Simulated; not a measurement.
## Single-point calculation, with input and output: CH₆BClOSi

CH₆BClOSi, computed with RKS PBE0-D4/def2-TZVPP.

The geometry is the product side of a reaction. The geometry comes from this level: PBE0-D4/def2-TZVP.

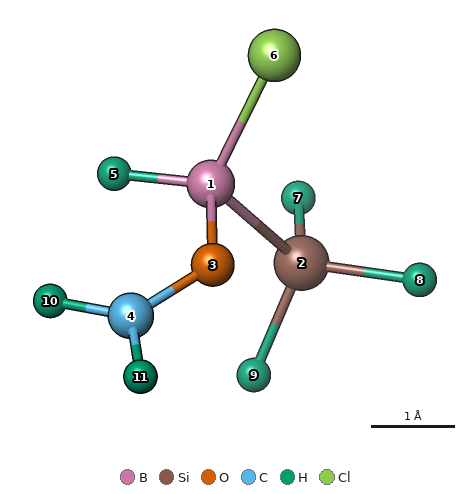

Fig. 1: The input geometry (ball-and-stick view, seen at a tilt; atoms are numbered from 1 in the order of the input).

Summary:

```tsv
quantity	value
outcome	converged
total energy	−24248.5241 eV
mean-field energy	−24248.3085 eV
dispersion energy	−0.2156 eV
SCF solution under orbital rotations	stable
HOMO	−6.91 eV
LUMO	−3.42 eV
hardware	8 threads of Intel Xeon, 31 GiB of memory available, shared host
wall time	1.6 s (CPU time 10 s)
peak memory	0.71 GiB
```

Input:
```yaml
crystal:
  periodic: [false, false, false]
  atoms:
    - {symbol: B, position_ang: [-0.102362, 0.781928, 0.298963]}
    - {symbol: Si, position_ang: [1.670425, -0.215111, 0.398043]}
    - {symbol: O, position_ang: [-1.196199, -0.352758, 0.229446]}
    - {symbol: C, position_ang: [-1.846383, -0.579063, -0.779936]}
    - {symbol: H, position_ang: [-0.230302, 1.423811, -0.717530]}
    - {symbol: Cl, position_ang: [-0.471097, 1.736794, 1.807328]}
    - {symbol: H, position_ang: [2.794774, 0.760611, 0.361302]}
    - {symbol: H, position_ang: [1.814631, -1.050987, 1.623646]}
    - {symbol: H, position_ang: [1.827813, -1.128869, -0.778905]}
    - {symbol: H, position_ang: [-1.751370, 0.069260, -1.656351]}
    - {symbol: H, position_ang: [-2.510032, -1.445616, -0.786105]}
basis:
  gaussian: {orbitals: def2-TZVPP}
hamiltonian: {xc: pbe0, dispersion: d4}
output: {orbitals: {seedname: orbitals}}
```

Launch command:
```bash
dft run in.yaml --threads 8 --pin off --events-out ev --progress --plain --max-ram 19148MiB
```

Output:
```
Functional definition: PBE0
  name "PBE0"
  cite "Adamo & Barone, J. Chem. Phys. 110, 6158 (1999) doi:10.1063/1.478522"
  cite "Perdew, Burke & Ernzerhof, Phys. Rev. Lett. 77, 3865 (1996) doi:10.1103/PhysRevLett.77.3865"
  parent pbe
  parameter a = 0.25
  parameter kappa = 0.804
  parameter beta = 0.06672455060314922
  exchange = (1 - a)*pbe_x(kappa = kappa, mu = beta*pi^2/3) + a*exact_x
  correlation = pbe_c(beta = beta)
1470 factors; their error is unknown
mean field evaluation 1: about -24245.4539 eV, gradient 3.5e1 eV
mean field evaluation 2: about -24242.2290 eV, gradient 5.5e1 eV
mean field evaluation 4: about -24248.2443 eV, gradient 2.7e0 eV
mean field evaluation 8: about -24248.2583 eV, gradient 6.3e-2 eV
mean field evaluation 16: about -24248.3085 eV, gradient 5.9e-5 eV
mean field -24248.30845785 eV, -891.1088997321 hartree, gradient 5.9e-5 eV, S^2 0.000000; 0 other end points of the search recorded, 0 dependent functions left out
reference -24248.30849249 eV, -891.1089010050 hartree; 28, 28 occupied and 233, 233 virtual orbitals, 1470 factors
Total energy: -24248.52408200 eV, -891.1168237736 hartree
```

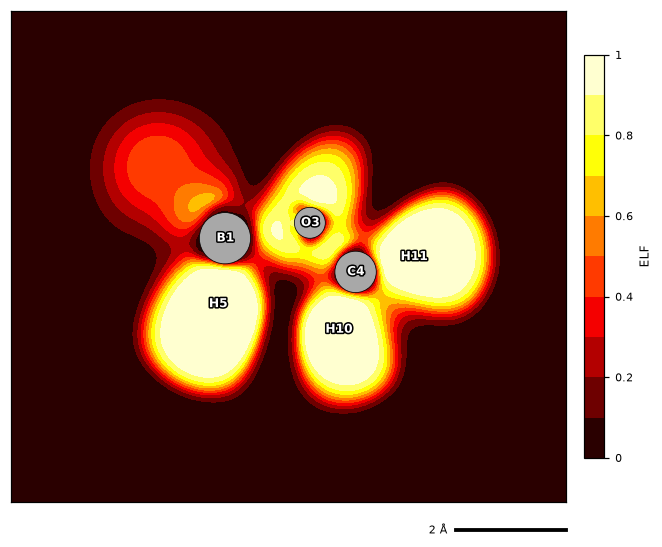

Fig. 2: Electron localisation function on the plane of atoms H10, C4 and H11. Grey discs, where drawn, cover atomic cores. C–O (1.22 Å): the ELF peaks at about 0.85 between the atoms (a multiple bond by its length, whose ELF region spreads away from the axis).

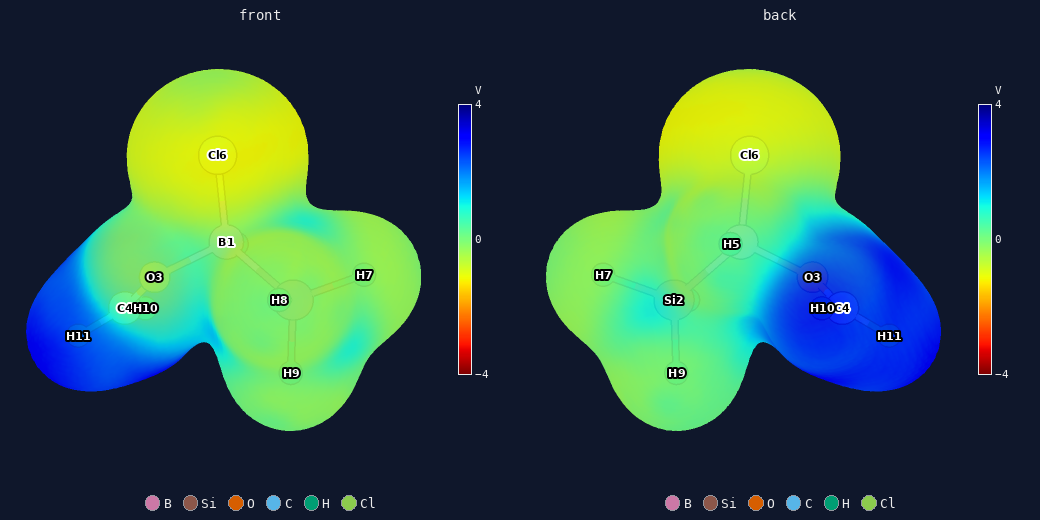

Fig. 3: The molecular electrostatic potential painted on the density surface at 0.004 e/bohr³, seen at a tilt and from behind; the colour scale runs from red (negative) to blue (positive).

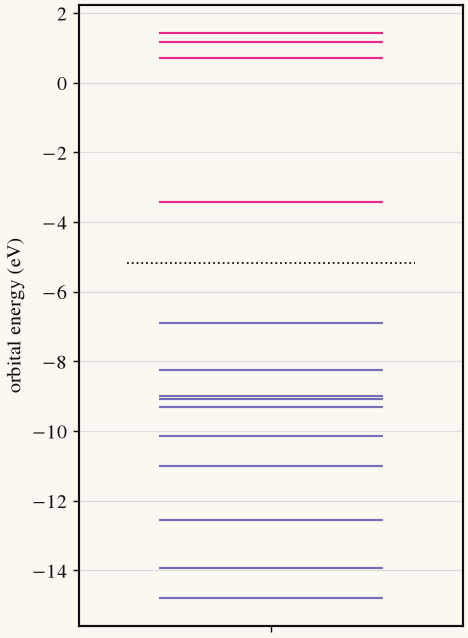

Fig. 4: Orbital energies near the frontier; the dotted line parts filled from empty levels, and levels within 0.02 eV of each other stand side by side. Highest filled −6.91 eV, lowest empty −3.42 eV, 3.49 eV apart.
